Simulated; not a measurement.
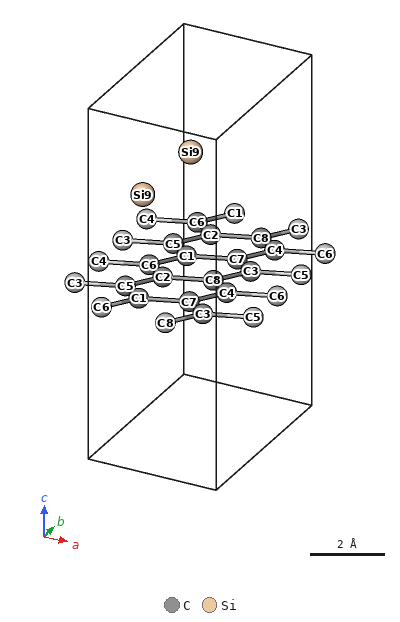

The input geometry of run A (ball-and-stick view of the 1 × 2 repeat of the cell, with the vacuum cut short, seen slightly off an axis; neighbours outside the cell are drawn fainter; atoms are numbered from 1 in the order of the input).

# Two runs on SiC$_{8}$

System: SiC$_{8}$ (slab, 9 atoms in the cell).
Method of run A: DFT PBE+D3(BJ), scalar-relativistic, plane waves, PAW, PAW set soft_1, spin-polarised.

The structure derives from an entry of the Crystallography Open Database. Text and figures count atoms from 1; the logs count them from 0 in places.

**The input, run A**
```yaml
crystal:
  lattice:
    - [4.9313048819, 0.0, 0.0]
    - [-2.4656524409, 4.2706353015, 0.0]
    - [0.0, 0.0, 17.4000331942]
  atoms:
    - { symbol: C, position: [0.3333333333, 0.1666666667, 0.2298865266] }
    - { symbol: C, position: [0.3333333333, 0.6666666667, 0.2298865266] }
    - { symbol: C, position: [0.8333333333, 0.1666666667, 0.2298865266] }
    - { symbol: C, position: [0.8333333333, 0.6666666667, 0.2298865266] }
    - { symbol: C, position: [0.1666666667, 0.3333333333, 0.2298846189] }
    - { symbol: C, position: [0.1666666667, 0.8333333333, 0.2298846189] }
    - { symbol: C, position: [0.6666666667, 0.3333333333, 0.2298846189] }
    - { symbol: C, position: [0.6666666667, 0.8333333333, 0.2298846189] }
    - { symbol: Si, position: [0.3333333333, 0.25, 0.3908057599], spin: 2.0 }
basis:
  ecutwfc: 420
kpoints:
  mp_grid: { grid: [6, 6, 1] }
hamiltonian:
  xc: pbe
  pseudopotentials: { kind: paw, paw: { folder: soft_1 } }
  dispersion: d3bj
scf:
  occupations: { method: gaussian, width: 0.1 }
output:
  forces: true
  eigenvalues: true
  populations: true
magnetization:
  spin_polarized: true
efield:
  axis: 3
  dipole_correction: true
  ramp_width: 0.04
```

Launched with:
```bash
dft run input.yaml --threads 1 --pin off --max-ram 3072MiB --backend cpu --events-out ev --progress --plain --runs-dir out
```

Hardware: 1 thread of Arm Neoverse V1, 24 GiB of memory available, shared host.

**Output, shortened to warnings, some set-up lines, iterations and results (run A)**
```
Basis set: ecut = 420 eV, 7217 PW (Γ), exchange–correlation on 72×72×240 points (8 copies of the dense FFT grid, shifted against one another)
Symmetry: 1 space group operations
k-points: 20 of 36 (time reversal used)
[...]
SCF iter   1: F=—  HF=-2647.748902 eV  |F-HF|=—  |Δ(HF+E_count)|=         —  Δρ=3.65e-2 (↑3.65e-2 ↓3.11e-2)  dr2=4.47e1  dr2_m=3.78e-1  M=0.045 μB ∫|m|=0.093 μB  β_m=0.30  …
SCF iter   2: F=—  HF=-2648.255907 eV  |F-HF|=—  |Δ(HF+E_count)|=   5.07e-1  Δρ=3.11e-2 (↑2.84e-2 ↓3.11e-2)  dr2=9.19e1  dr2_m=2.95e-2  M=0.902 μB ∫|m|=1.021 μB  β_m=0.30  …
SCF iter   3: F=—  HF=-2641.092862 eV  |F-HF|=—  |Δ(HF+E_count)|=    7.16e0  Δρ=1.61e-2 (↑1.61e-2 ↓1.55e-2)  dr2=3.03e0  dr2_m=1.72e-2  M=1.500 μB ∫|m|=1.508 μB  β_m=1.00  …
SCF iter   4: F=—  HF=-2640.019726 eV  |F-HF|=—  |Δ(HF+E_count)|=    1.07e0  Δρ=4.71e-3 (↑4.71e-3 ↓3.58e-3)  dr2=1.50e-1  dr2_m=1.79e-2  M=1.858 μB ∫|m|=1.880 μB  β_m=1.00  …
SCF iter   5: F=—  HF=-2640.075022 eV  |F-HF|=—  |Δ(HF+E_count)|=   5.53e-2  Δρ=2.71e-3 (↑2.71e-3 ↓1.74e-3)  dr2=7.95e-2  dr2_m=3.59e-3  M=1.889 μB ∫|m|=1.923 μB  β_m=1.00  …
[... 8 lines ...]
SCF iter  14: F=—  HF=-2640.094325 eV  |F-HF|=—  |Δ(HF+E_count)|=   9.60e-7  Δρ=5.75e-6 (↑5.75e-6 ↓2.62e-6)  dr2=2.87e-7  dr2_m=3.05e-8  M=1.889 μB ∫|m|=1.914 μB  β_m=0.87  …
SCF iter  15: F=—  HF=-2640.094325 eV  |F-HF|=—  |Δ(HF+E_count)|=   1.88e-7  Δρ=2.91e-6 (↑2.91e-6 ↓1.79e-6)  dr2=7.68e-8  dr2_m=8.34e-9  M=1.889 μB ∫|m|=1.914 μB  β_m=0.88  …
SCF iter  16: F=—  HF=-2640.094325 eV  |F-HF|=—  |Δ(HF+E_count)|=   4.95e-8  Δρ=1.32e-6 (↑1.32e-6 ↓7.38e-7)  dr2=1.52e-8  dr2_m=1.36e-9  M=1.889 μB ∫|m|=1.914 μB  β_m=0.91  …
SCF iter  17: F=-2640.094325 eV  HF=-2640.094325 eV  |F-HF|=8.93e-10  |Δ(HF+E_count)|=   1.61e-8  Δρ=5.09e-7 (↑5.09e-7 ↓4.04e-7)  dr2=4.50e-9  dr2_m=1.67e-10  M=1.889 μB …
SCF 1 converged in 17 iterations: F = -2640.094325 eV  dr2 = 4.50e-9
SCF converged after 17 iterations
Magnetization: 1.8889 μB (18.9444 up, 17.0556 down)
Absolute magnetization: 1.9144 μB (∫|ρ↑−ρ↓|, with the PAW one-centre terms)
Spin contamination: 0.0063 ħ² per cell (⟨S²⟩ above its minimum at these occupations)
Per-site moments (μB) at R_I (Å): [(-0.0015386935763450084, 0.5872123538812895), (0.01139598758060924, 0.5872123538812896), (0.013021320908458853, 0.5872123538812898), (0.011190850380976353, 0.5872123538812899), (-0.0033608346283262665, 0.5872123538812895), (0.0035681182477251654, …
Free energy (F): -2640.094325 eV
Harris-Foulkes:  -2640.094325 eV  (|F-HF|=8.93e-10)
Internal energy: -2640.080812 eV  (E = F + TS)
E sigma→0 (E₀):  -2640.087569 eV
Entropy (-TS):   -0.013513 eV (-1.501 meV/atom)
Fermi energy:    -1.003611 eV
Dipole field:    D = -0.004041 V/Å  (p = -0.008184 e·Å, saw-weighted, corrected)
Work function:   Φ+ = 3.7995 eV   Φ− = 3.7292 eV
Levels:          The Fermi level and band energies are counted from a zero that moves with the ramp; work functions are not
--- Per-component energies (eV) ---
  E_band       = -361.490430
  E_kinetic    = 743.480427
  E_local      = -12023.045083  (includes V_loc(G=0)·N_el)
  E_nonlocal   = 210.512430
  E_hartree    = 5638.296875
  E_xc         = -428.917449
  E_vxc        = -505.785304  (∫ρ·V_xc dr)
  E_paw        = -1311.062962  (= ΣΔE_a)
  E_vpaw       = -63.084892  (= ΣTr[D̂ρ^β])
  E_aug_tail   = 0.000180  (compensation charges beyond the density's cutoff)
  E_efield     = 0.000017  (sawtooth field / dipole correction)
  E_vefield    = -0.158393  (∫n·V_field dr)
  E_ewald      = 4531.693272
  E_disp       = -1.038520  (pairwise vdW)
  E_smearing   = -0.013513  (= −TS)
  E_closure    = 0.000000  (closes the sum)
  Σ components = -2640.094325   (vs F -2640.094325, Δ=0.00e0)
--- Forces (eV/Å), atoms counted from 1 ---
  atom   1  C      0.07242142    -0.09505204     0.42108910
  atom   2  C     -0.01760422     0.15878174    -0.07938906
  atom   3  C     -0.08825997    -0.07671588    -0.10971930
  atom   4  C     -0.01822612     0.07505154    -0.05515016
  atom   5  C     -0.32567241     0.16410236     0.19565167
  atom   6  C      0.01944776    -0.35551664    -0.01594132
  atom   7  C      0.33640860     0.15081170     0.07107417
  atom   8  C      0.01259774     0.00743171    -0.04855787
  atom   9  Si     0.00888246    -0.02889305    -0.37900356
  max |Σ_I F_I| component: 5.37e-5 eV/Å
--- Löwdin populations: 9 sites ---
  site symbol       q [e]    m [muB]
     0      C      3.9768    -0.0035
     1      C      3.9647     0.0259
[...]
```

For run B the input was changed thus:
```diff
-  ecutwfc: 420
+  ecutwfc: "22.0 Ry"
+  eigensolver: { kind: davidson }
-  populations: true
```

What does this change do to the results?

The free energy of run B is 91.2 meV per atom higher, which measures how much it depends on this numerical setting. More plane waves can only lower the energy of a fixed Hamiltonian, so the higher cutoff gives the lower value. The SCF takes 16 iterations against 17. The plane waves at Γ go from 7217 to 4255. On the same kind of shared host run B took about 0.65 times as long.

**Output, shortened to warnings, some set-up lines, iterations and results (run B)**
```
Warning: basis.ecutwfc = 299.325248705868 eV is below the records' recommended 420 eV, and the density's cutoff is lower with it unless basis.ecutrho_ratio is high enough to keep the records' density cutoff: compare with a run at a higher cutoff
Basis set: ecut = 299.325248705868 eV, 4255 PW (Γ), exchange–correlation on 60×60×200 points (8 copies of the dense FFT grid, shifted against one another)
Symmetry: 1 space group operations
k-points: 20 of 36 (time reversal used)
[...]
SCF iter   1: F=—  HF=-2646.697289 eV  |F-HF|=—  |Δ(HF+E_count)|=         —  Δρ=3.61e-2 (↑3.61e-2 ↓3.07e-2)  dr2=4.42e1  dr2_m=3.78e-1  M=0.046 μB ∫|m|=0.094 μB  β_m=0.30  …
SCF iter   2: F=—  HF=-2647.500020 eV  |F-HF|=—  |Δ(HF+E_count)|=   8.03e-1  Δρ=3.13e-2 (↑2.85e-2 ↓3.13e-2)  dr2=9.32e1  dr2_m=3.17e-2  M=0.878 μB ∫|m|=1.000 μB  β_m=0.30  …
SCF iter   3: F=—  HF=-2640.225249 eV  |F-HF|=—  |Δ(HF+E_count)|=    7.27e0  Δρ=1.59e-2 (↑1.59e-2 ↓1.54e-2)  dr2=2.93e0  dr2_m=1.71e-2  M=1.485 μB ∫|m|=1.493 μB  β_m=1.00  …
SCF iter   4: F=—  HF=-2639.203544 eV  |F-HF|=—  |Δ(HF+E_count)|=    1.02e0  Δρ=4.79e-3 (↑4.79e-3 ↓3.71e-3)  dr2=1.42e-1  dr2_m=1.82e-2  M=1.854 μB ∫|m|=1.875 μB  β_m=1.00  …
SCF iter   5: F=—  HF=-2639.262872 eV  |F-HF|=—  |Δ(HF+E_count)|=   5.93e-2  Δρ=2.69e-3 (↑2.69e-3 ↓1.68e-3)  dr2=7.74e-2  dr2_m=3.64e-3  M=1.889 μB ∫|m|=1.921 μB  β_m=1.00  …
[... 7 lines ...]
SCF iter  13: F=—  HF=-2639.273899 eV  |F-HF|=—  |Δ(HF+E_count)|=   3.42e-6  Δρ=8.45e-6 (↑8.45e-6 ↓4.95e-6)  dr2=6.50e-7  dr2_m=7.92e-8  M=1.889 μB ∫|m|=1.914 μB  β_m=0.91  …
SCF iter  14: F=—  HF=-2639.273899 eV  |F-HF|=—  |Δ(HF+E_count)|=   4.34e-7  Δρ=5.02e-6 (↑5.02e-6 ↓3.76e-6)  dr2=3.44e-7  dr2_m=1.83e-8  M=1.889 μB ∫|m|=1.914 μB  β_m=0.81  …
SCF iter  15: F=—  HF=-2639.273899 eV  |F-HF|=—  |Δ(HF+E_count)|=   1.45e-8  Δρ=2.15e-6 (↑2.15e-6 ↓1.17e-6)  dr2=3.46e-8  dr2_m=5.72e-9  M=1.889 μB ∫|m|=1.914 μB  β_m=0.90  …
SCF iter  16: F=-2639.273899 eV  HF=-2639.273899 eV  |F-HF|=4.11e-9  |Δ(HF+E_count)|=   4.15e-8  Δρ=7.30e-7 (↑7.30e-7 ↓4.47e-7)  dr2=8.17e-9  dr2_m=4.22e-10  M=1.889 μB …
SCF 1 converged in 16 iterations: F = -2639.273899 eV  dr2 = 8.17e-9
  Residual-converged pass: ⟨swp⟩=2.2  Hψ=1970  notcnv=0  max |occ|·‖R‖ = 6.6e-6 eV (tolerance 6.7e-6 eV)  dr2=8.36e-9  dr2_m=4.32e-10  dr2_onsite=6.61e-11  max |Δocc| = 8.3e-10
SCF converged after 16 iterations
Magnetization: 1.8889 μB (18.9444 up, 17.0556 down)
Absolute magnetization: 1.9145 μB (∫|ρ↑−ρ↓|, with the PAW one-centre terms)
Spin contamination: 0.0063 ħ² per cell (⟨S²⟩ above its minimum at these occupations)
Per-site moments (μB) at R_I (Å): [(-0.0015611101442203753, 0.5872123538812895), (0.011335251679555255, 0.5872123538812896), (0.012954817643315443, 0.5872123538812898), (0.011137188143667043, 0.5872123538812899), (-0.0033300998664385767, 0.5872123538812895), (0.0035686578991748386, …
Free energy (F): -2639.273899 eV
Harris-Foulkes:  -2639.273899 eV  (|F-HF|=4.11e-9)
Internal energy: -2639.260365 eV  (E = F + TS)
E sigma→0 (E₀):  -2639.267132 eV
Entropy (-TS):   -0.013534 eV (-1.504 meV/atom)
Fermi energy:    -1.001645 eV
Dipole field:    D = -0.004160 V/Å  (p = -0.008425 e·Å, saw-weighted, corrected)
Work function:   Φ+ = 3.8028 eV   Φ− = 3.7304 eV
Levels:          The Fermi level and band energies are counted from a zero that moves with the ramp; work functions are not
--- Per-component energies (eV) ---
  E_band       = -361.890137
  E_kinetic    = 746.325958
  E_local      = -12020.576480  (includes V_loc(G=0)·N_el)
  E_nonlocal   = 206.696056
  E_hartree    = 5637.314803
  E_xc         = -429.986437
  E_vxc        = -507.166259  (∫ρ·V_xc dr)
  E_paw        = -1309.690373  (= ΣΔE_a)
  E_vpaw       = -61.632314  (= ΣTr[D̂ρ^β])
  E_aug_tail   = 0.001338  (compensation charges beyond the density's cutoff)
  E_efield     = 0.000018  (sawtooth field / dipole correction)
  E_vefield    = -0.163056  (∫n·V_field dr)
  E_ewald      = 4531.693272
  E_disp       = -1.038520  (pairwise vdW)
  E_smearing   = -0.013534  (= −TS)
  E_closure    = 0.000000  (closes the sum)
  Σ components = -2639.273899   (vs F -2639.273899, Δ=0.00e0)
--- Forces (eV/Å), atoms counted from 1 ---
  atom   1  C      0.07237112    -0.09548059     0.42102942
  atom   2  C     -0.01793739     0.15927424    -0.07969473
  atom   3  C     -0.08845850    -0.07663451    -0.10920378
  atom   4  C     -0.01794252     0.07572404    -0.05507603
  atom   5  C     -0.32769557     0.16510718     0.19285264
  atom   6  C      0.01957331    -0.35607992    -0.01649132
  atom   7  C      0.33727413     0.15153136     0.07041221
  atom   8  C      0.01269479     0.00758604    -0.04787534
  atom   9  Si     0.01012244    -0.03103243    -0.37591758
[...]
```

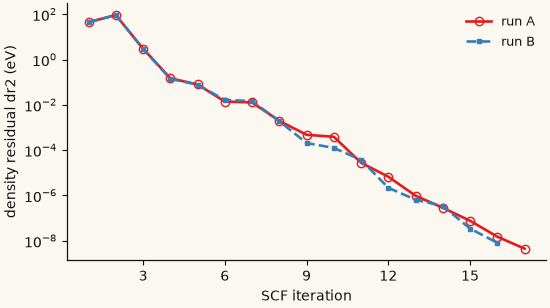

Convergence of the two runs: density residual dr2 against the SCF iteration. Run A takes 17 iterations in all, and run B takes 16.

**The two runs side by side**

| quantity | run A | run B |
| --- | --- | --- |
| outcome | converged | converged |
| free energy per atom (eV) | −293.3438 | −293.2527 |
| energy per atom, smearing taken to zero (eV) | −293.3431 | −293.2519 |
| gap on the mesh (eV) | 0.00 | 0.00 |
| net moment of the cell (μB) | 1.89 | 1.89 |
| absolute moment of the cell (μB) | 1.91 | 1.91 |
| work function (eV) | 3.80 | – |
| largest force (eV/Å) | 0.438 | 0.438 |
| SCF iterations | 17 | 16 |
| irreducible k-points | 20 | 20 |
| plane waves at Γ | 7217 | 4255 |
| wall time (shared host) | 73 s | 48 s |

For run B: These settings are looser than, or depart from, a standard set-up, so the numbers are not reference values for this system. Warnings: the cutoff is below the recommended one.
